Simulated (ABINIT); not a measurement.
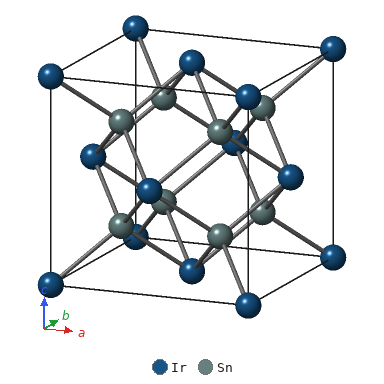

System: Sn₂Ir, space group Fm-3m (No. 225). The picture shows the conventional cell.

The given structure:
```yaml
crystal:
  lattice:
    - [0.00000, 3.16900, 3.16900]
    - [3.16900, 0.00000, 3.16900]
    - [3.16900, 3.16900, 0.00000]
  atoms:
    - { symbol: Ir, position: [0.00000, 0.00000, 0.00000] }
    - { symbol: Sn, position: [0.75000, 0.75000, 0.75000] }
    - { symbol: Sn, position: [0.25000, 0.25000, 0.25000] }
```

Computed with ABINIT 10.8.3: plane-wave DFT, no spin polarisation; energies at scaled volumes of the given cell, shape and fractions fixed, counted from the fit's minimum, third-order Birch-Murnaghan fit. Level: r2SCAN.

k mesh 4×4×4; occupations Fermi–Dirac; smearing width 0.05 eV; potentials JTH PAW PBE v2.0; wave cutoff 707.5 eV; program settings ecut fine grid 1306.15 eV.

Predict the energy and pressure against volume. The volume takes the values 19.94, 20.37, 20.79, 21.22, 21.64, 22.07, 22.49 Å³/atom.

A third-order Birch–Murnaghan fit gives V0 = 21.31 Å³/atom, B0 = 136 GPa and B′ = 5.7. The energy is 43.37 meV/atom at volume 19.94 Å³/atom and 24.33 meV/atom at 22.49 Å³/atom; the lowest computed point is at volume 21.22 Å³/atom (0.18 meV/atom), and no other minimum shows. The pressure falls from 10.47 GPa at volume 19.94 Å³/atom to −6.49 GPa at 22.49 Å³/atom, and changes sign near 21.26 Å³/atom.

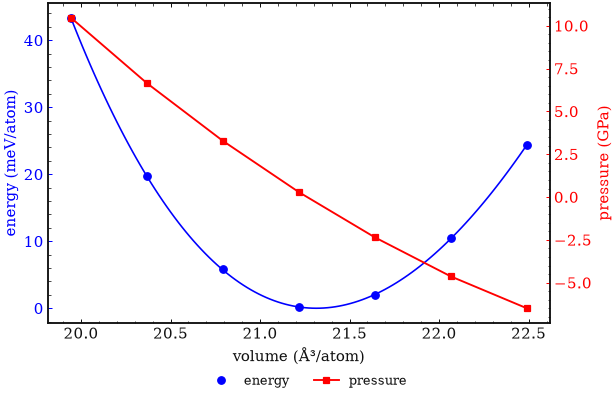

Caveats: coarse k mesh; pressures at fixed basis lie under the slope of the energies.

The r2SCAN equation of state behind this (3 atoms in its input) took 8.1 min (wall time) on one thread of Arm Neoverse V1. Command: `abinit run.abi > log 2>&1`. The host was shared with other jobs, which can slow a run.
